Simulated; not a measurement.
# Field-gradient calculation, with input and output: GdNi

- system: GdNi (Cmcm, 4 atoms in the cell)
- method: DFT PBE, scalar-relativistic, plane waves, PAW, spin-polarised

The structure derives from an entry of the Crystallography Open Database. Figures and captions count atoms from 1; the log counts them from 0 in places.

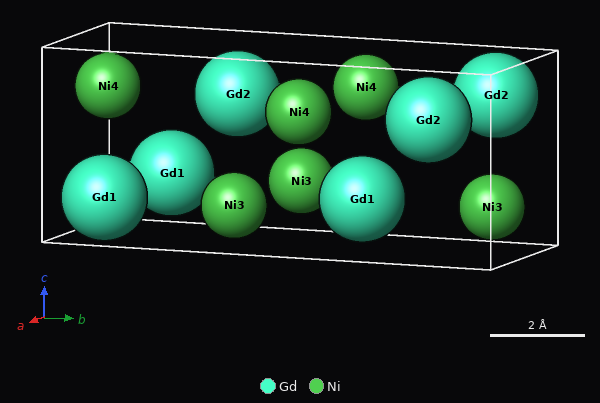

*The input geometry (spheres-only view of the cell 2 times as large as that of the calculation, set on its symmetry axes, seen slightly off an axis; atoms are numbered from 1 in the order of the input).*

Input:
```yaml
crystal:
  lattice:
    - [1.8918269475, -5.1811124934, 0.0]
    - [1.8918269475, 5.1811124934, 0.0]
    - [0.0, 0.0, 4.2144545796]
  atoms:
    - { symbol: Gd, position: [0.8611115662, 0.1388884338, 0.25], spin: 7.69 }
    - { symbol: Gd, position: [0.1388884338, 0.8611115662, 0.75], spin: 7.69 }
    - { symbol: Ni, position: [0.571996842, 0.428003158, 0.25], spin: -0.05 }
    - { symbol: Ni, position: [0.428003158, 0.571996842, 0.75], spin: -0.05 }
basis:
  ecutwfc: 420
  ecutrho_ratio: 4
kpoints:
  mp_grid: { grid: [12, 12, 10] }
hamiltonian:
  xc: pbe
scf:
  occupations: { method: gaussian, width: 0.05 }
  lower_state_search: "off"
output:
  forces: true
  stress: true
  eigenvalues: true
  populations: true
  efg:
    contact_densities: true
    quadrupole_moments_barn: { Gd: 1.27, Ni: 0.162 }
magnetization:
  spin_polarized: true
checkpoint:
  read: start.run
  write: ck
  compress: false
  write_wavefunctions: false
  write_every: 100000
```

Hardware: 4 threads of Arm Neoverse V1, 24 GiB of memory available, shared host.

Launched with:
```bash
dft run input.yaml --threads 4 --pin off --max-ram 10240MiB --backend cpu --events-out ev --progress --plain --runs-dir out
```

Output:
```
Gd: projections on atomic orbitals take those of the free atom [Kr 4d10] 4f7 5s2 5p6 5d1 6s2, of charge +0.00 (hamiltonian.pseudopotentials.projection_atoms); the dataset's partial waves leave at most 2.5e-4 of an orbital's norm unspanned inside its sphere
Gd: output.efg is read without spin–orbit coupling, which moves field gradients at and beside such atoms by some per cent and up to a factor of two; PAW files take it under magnetization.noncollinear and magnetization.spin_orbit
Engine: dft, aarch64-unknown-linux-gnu
Pseudopotentials: kind: paw
Pseudopotential: Gd, paw, valence charge 18, recommended cutoff 420 eV (normal), Gd.paw
Pseudopotential: Ni, paw, valence charge 18, recommended cutoff 420 eV (normal), Ni.paw
Functional definition: PBE
  parameter kappa = 0.804
  parameter beta = 0.06672455060314922
  exchange = pbe_x(kappa = kappa, mu = beta*pi^2/3)
  correlation = pbe_c(beta = beta)
Crystal: 4 atoms, lattice volume = 82.618 Å³
Basis set: ecut = 420 eV, 1633 PW (Γ), exchange–correlation on 80×80×60 points (8 copies of the dense FFT grid, shifted against one another)
Bands: 53, of which v1, the nominal top of the filled ones, is band 36 counted from 1 (35 counted from 0)
Symmetry: 8 space group operations
Space group: Cmcm (ITA 63), of the structure as read, at distance tolerance 4.4e-5 Å
Magnetic group: BNS 63.457 (UNI 555), of the structure as read, at distance tolerance 4.4e-5 Å
k-points: 258 of 1440
Non-local potential: Gd, projectors of the file, l = 0: 3, l = 1: 2, l = 2: 2, l = 3: 3
Non-local potential: Ni, projectors of the file, l = 0: 3, l = 1: 2, l = 2: 3, l = 3: 1
PAW form: soft (Blöchl's): semilocal exchange-correlation on the pseudo side does not see the compensation charge
PAW one-centre angular grid: Gd, 590 points (default); XC on 64 Gauss nodes
PAW one-centre angular grid: Ni, 590 points (default); XC on 64 Gauss nodes
Initial density: read from a saved state, or passed on in memory by an earlier SCF of this step, an earlier step, the calling program or the single point that the run made first
Stability of the state it starts from, as read at its close in the collinear treatment: not read negative (Ritz values of 1 − χ₀K, real part plus size of imaginary part, from 0.60 to 9.7, by its mixing steps under the symmetry group of the SCF that read it); its run was given moments
Starting moments: Σ|m| = 15.48 μB on 4 of 4 sites; this step starts from the density that it was given
Initial wavefunctions: pseudopotential atomic-orbital guess
Functional: x = pbe(κ = 0.804, μ = 0.2195149727645171), c = pbe(β = 0.06672455060314922)
iter 1 solved again at ethr=1.95e-8 eV; its pass at ethr=3.10e-3 eV (dr2=1.41e-5 eV) is discarded
SCF iter   1: F=—  HF=-30345.529511 eV  |F-HF|=—  |Δ(HF+E_count)|=         —  Δρ=2.85e-7 (↑2.85e-7 ↓1.92e-7)  dr2=2.15e-10  dr2_m=1.30e-11  M=14.415 μB ∫|m|=14.574 μB  β_m=0.30  ethr=1.95e-8  ⟨swp⟩=4.0  Hψ=186789  notcnv=0
eigensolver tolerance schedule: the retry pair's looser diagonalisation over-reported the residual by 65558.46 of it (diagonalisation noise at 0.70 of the residual, at the tolerance the schedule requests for it); recorded, not acted on — ethr = c·dr2/N_el stays at c = 1.0e-1
preconditioner: auto → Kerker (q_TF=auto, 2.666 Å⁻¹)  [metal: Δε(μ)=0.002 eV  Ē_g=9.325 eV  σ=0.050 eV  W_gap=0.03  n_scr=26 (ndim 8)  ℏωp=29.5 eV  f_vac=0.000  D(μ)=3.58/eV (n_scr^D=26)]
spin=Collinear: Kerker preconditioning applied to the charge; magnetization (m = ρ↑ − ρ↓) channel mixes plain (no charge-response kernel on spin).
SCF iter   2: F=-30345.529511 eV  HF=-30345.529511 eV  |F-HF|=2.20e-9  |Δ(HF+E_count)|=   1.52e-8  Δρ=9.46e-7 (↑9.13e-7 ↓9.46e-7)  dr2=2.05e-9  dr2_m=3.10e-12  M=14.415 μB ∫|m|=14.574 μB  ethr=1.00e-12  ⟨swp⟩=7.7  Hψ=112969  notcnv=0
SCF 1 converged in 2 iterations: F = -30345.529511 eV  dr2 = 2.05e-9
  greatest PAW one-centre occupation: 1.001 electrons in one spin orbital (limit 2), on the Ni atom at site 3 (counted from 0), in its partial waves of l = 1
SCF converged after 2 iterations
Magnetization: 14.4155 μB (43.2077 up, 28.7923 down)
Absolute magnetization: 14.5743 μB (∫|ρ↑−ρ↓|, with the PAW one-centre terms)
Spin contamination: 0.0531 ħ² per cell (⟨S²⟩ above its minimum at these occupations)
Per-site moments (μB) at R_I (Å): [(6.990357490252349, 1.1922809978394717), (6.990357490252347, 1.1922809978394717), (-0.03018159552235061, 1.0650774116962034), (-0.030181595522351085, 1.0650774116962034)]
Free energy (F): -30345.529511 eV
Harris-Foulkes:  -30345.529511 eV  (|F-HF|=2.20e-9)
Internal energy: -30345.525032 eV  (E = F + TS)
E sigma→0 (E₀):  -30345.527272 eV
Entropy (-TS):   -0.004479 eV (-1.120 meV/atom)
Fermi energy:    14.595137 eV
--- Per-component energies (eV) ---
  E_band       = -657.131596
  E_kinetic    = 1376.147555
  E_local      = -12539.743105  (includes V_loc(G=0)·N_el)
  E_nonlocal   = 1854.533119
  E_hartree    = 5323.735076
  E_xc         = -636.226545
  E_vxc        = -724.570035  (∫ρ·V_xc dr)
  E_paw        = -16164.772353  (= ΣΔE_a)
  E_vpaw       = -1270.975378  (= ΣTr[D̂ρ^β])
  E_aug_tail   = 0.001010  (compensation charges beyond the density's cutoff)
  E_ewald      = -9559.199789
  E_smearing   = -0.004479  (= −TS)
  E_closure    = -0.000000  (closes the sum)
  Σ components = -30345.529511   (vs F -30345.529511, Δ=0.00e0)
--- Forces (eV/Å), atoms counted from 1 ---
  atom   1  Gd     0.00000000     0.00000897     0.00000000
  atom   2  Gd     0.00000000    -0.00000897     0.00000000
  atom   3  Ni     0.00000000     0.00883469     0.00000000
  atom   4  Ni     0.00000000    -0.00883469     0.00000000
  max |Σ_I F_I| component: 0.00e0 eV/Å
--- Stress (GPa, compression-positive) ---
       -0.000525       0.000000       0.000000
        0.000000       0.033959       0.000000
        0.000000       0.000000      -0.039612
  P = ⅓ Tr σ = -0.0021 GPa (-0.021 kbar)
--- PAW observables at the nuclei: V_zz in 10²¹ V/m², potentials from the cell's mean, atoms counted from 1 ---
  atom   1  Gd V_zz =    +2.852903   η = 0.8925   by run symmetry: allowed   C_q = +87.6083 MHz
            electrostatic potential = -11778.810678 V   contact ρ = 3982712.200497 e/Å³   contact ρ_s (e/Å³): all electrons +8.039690, valence +79.445141
  atom   2  Gd V_zz =    +2.852903   η = 0.8925   by run symmetry: allowed   C_q = +87.6083 MHz
            electrostatic potential = -11778.810678 V   contact ρ = 3982712.200497 e/Å³   contact ρ_s (e/Å³): all electrons +8.039690, valence +79.445141
  atom   3  Ni V_zz =    -2.262857   η = 0.9659   by run symmetry: allowed   C_q = -8.8639 MHz
            electrostatic potential = -3574.086682 V   contact ρ = 130418.397802 e/Å³   contact ρ_s (e/Å³): all electrons -1.162105, valence -1.270640
  atom   4  Ni V_zz =    -2.262857   η = 0.9659   by run symmetry: allowed   C_q = -8.8639 MHz
            electrostatic potential = -3574.086682 V   contact ρ = 130418.397802 e/Å³   contact ρ_s (e/Å³): all electrons -1.162105, valence -1.270640
--- Band table (eV; the first three rows and the last of 516) ---
  k-point 0 ↑: bands = ["-88.2773", "-88.2705", "-48.7081", "-48.6932", "-48.6754", "-48.6719", "-48.6682", "-48.6587", "-30.2344", "-30.1735", "-7.9400", "-7.7649", "-7.5699", "-7.4823", "-7.4697", "-7.4505", "8.2678", "10.2016", "10.2117", "10.2202", "10.2304", "10.2426", "10.2502", "10.2603", "10.2706", "10.2859", "10.2932", "10.3004", "10.3048", "10.3091", "10.3198", "11.3264", "11.7496", "12.0429", "12.1221", "12.4227", "12.8735", "13.1817", "13.2914", "13.3013", "13.4076", "13.5655", "15.4724", "15.5574", "15.5911", "16.4296", "16.6606", "16.9483", "17.7894", "18.2237", "18.9998", "19.4048", "19.8810"]
  k-point 1 ↑: bands = ["-88.2772", "-88.2707", "-48.7080", "-48.6938", "-48.6753", "-48.6713", "-48.6684", "-48.6588", "-30.2326", "-30.1747", "-7.9278", "-7.7672", "-7.5675", "-7.4869", "-7.4842", "-7.4619", "8.3869", "10.2060", "10.2121", "10.2122", "10.2304", "10.2475", "10.2527", "10.2552", "10.2717", "10.2847", "10.3008", "10.3017", "10.3040", "10.3118", "10.3150", "11.3646", "11.6980", "12.0896", "12.2740", "12.4428", "12.8221", "13.1779", "13.2709", "13.2860", "13.4271", "13.5628", "15.2940", "15.5814", "15.5876", "16.3526", "16.3771", "16.8838", "17.6791", "18.5484", "19.0012", "19.3440", "20.0007"]
  k-point 2 ↑: bands = ["-88.2767", "-88.2712", "-48.7076", "-48.6955", "-48.6747", "-48.6698", "-48.6689", "-48.6592", "-30.2276", "-30.1783", "-7.8924", "-7.7712", "-7.5605", "-7.5335", "-7.4953", "-7.4896", "8.7322", "10.2040", "10.2086", "10.2200", "10.2309", "10.2438", "10.2477", "10.2680", "10.2743", "10.2824", "10.3004", "10.3013", "10.3032", "10.3178", "10.3192", "11.4256", "11.6770", "12.2134", "12.5037", "12.5719", "12.7529", "12.9022", "13.2464", "13.4339", "13.5153", "13.5444", "14.8461", "15.4899", "15.6287", "15.8259", "16.2132", "16.6723", "17.6081", "18.9883", "19.1153", "19.2768", "20.3182"]
  k-point 257 ↓: bands = ["-88.3213", "-88.3213", "-48.7547", "-48.7547", "-48.7144", "-48.7144", "-48.7087", "-48.7087", "-27.1079", "-27.1079", "-5.7891", "-5.7891", "-5.2358", "-5.2358", "-5.1424", "-5.1424", "11.6233", "11.6233", "12.3005", "12.3005", "12.5201", "12.5201", "12.5720", "12.5720", "13.0558", "13.0558", "13.2671", "13.2671", "14.2935", "14.2935", "15.3952", "15.3952", "15.3962", "15.3962", "15.4757", "15.4757", "15.4781", "15.4781", "15.5497", "15.5497", "15.6281", "15.6281", "15.6283", "15.6283", "17.1617", "17.1617", "17.4342", "17.4342", "19.0776", "19.0776", "19.2020", "19.2020", "20.8326"]
--- Löwdin populations: 4 sites ---
  site symbol       q [e]    m [muB]
     0     Gd     18.0644     7.2407
     1     Gd     18.0644     7.2407
     2     Ni     17.7677    -0.0470
     3     Ni     17.7677    -0.0470
  spilling = 0.004663 (of n_electrons = 72.000000)
```

File populations.tsv:
```
# site	symbol	l	j	q_up	q_dn
# orbitals = lowdin
# n_electrons = 72.000000
# spilling = 0.004663
# projection_atom_Gd: [Kr 4d10] 4f7 5s2 5p6 5d1 6s2
0	Gd	0_5S	-	0.983278	0.985427
0	Gd	0_6S	-	0.403818	0.369168
0	Gd	1_5P	-	2.988391	2.977617
0	Gd	2_5D	-	1.283423	0.956562
0	Gd	3_4F	-	6.993655	0.123082
1	Gd	0_5S	-	0.983278	0.985427
1	Gd	0_6S	-	0.403818	0.369168
1	Gd	1_5P	-	2.988391	2.977617
1	Gd	2_5D	-	1.283423	0.956562
1	Gd	3_4F	-	6.993655	0.123082
2	Ni	0_3S	-	0.994610	0.994353
2	Ni	0_4S	-	0.427227	0.436778
2	Ni	1_3P	-	2.996293	2.995381
2	Ni	2_3D	-	4.442237	4.480820
3	Ni	0_3S	-	0.994610	0.994353
3	Ni	0_4S	-	0.427227	0.436778
3	Ni	1_3P	-	2.996293	2.995381
3	Ni	2_3D	-	4.442237	4.480820
```

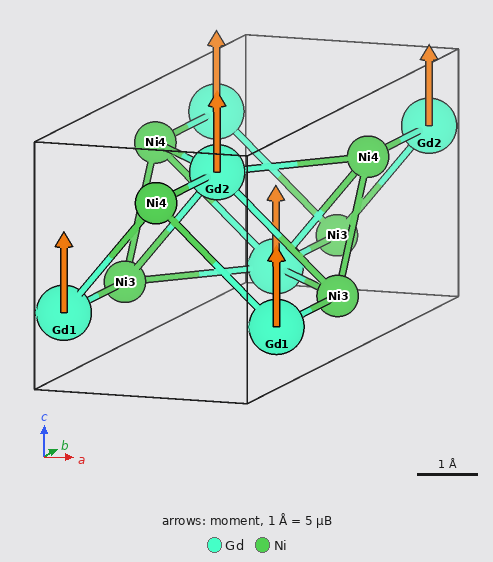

*Magnetic moments of the sites as orange arrows (ball-and-stick view of the cell 2 times as large as that of the calculation, set on its symmetry axes, seen slightly off an axis; atoms are numbered from 1 in the order of the input); small moments hardly show. The run is collinear, so the axis drawn is arbitrary.*

Site moments: Gd1, Gd2 (6.99 μB). They are counted near the atoms and needn't add up to the moment of the cell.

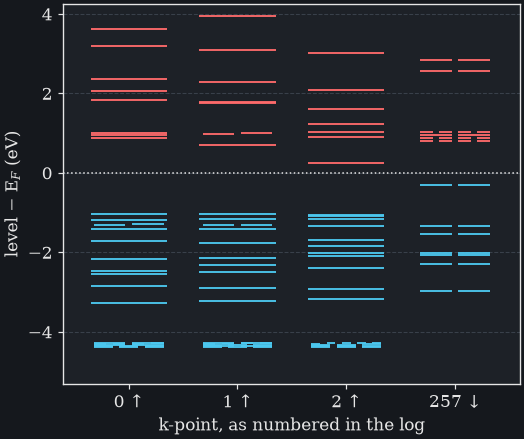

*Kohn–Sham levels near the Fermi level (dotted) at the few k-points that the log prints; levels within 0.02 eV of each other stand side by side.*

The system is metallic on the full mesh.

Results in brief:

```csv
quantity,value
outcome,converged
space group (tolerance 0.01 Å),Cmcm (63)
electrons treated,72
free energy,−30345.5295 eV
Fermi energy,14.595 eV
gap on the k-point mesh,none (metallic)
net moment of the cell,14.42 μB
integrated absolute moment,14.57 μB
pressure,0.00 GPa
field gradient V_zz (10²¹ V/m²),"Gd 2.85, Gd 2.85, Ni −2.26, Ni −2.26"
largest force (length of the vector),0.009 eV/Å
wall time,29 s (CPU time 1.8 min)
peak memory,1.6 GiB
```

Notes:

Warnings of the run: the field gradients leave out spin–orbit coupling.
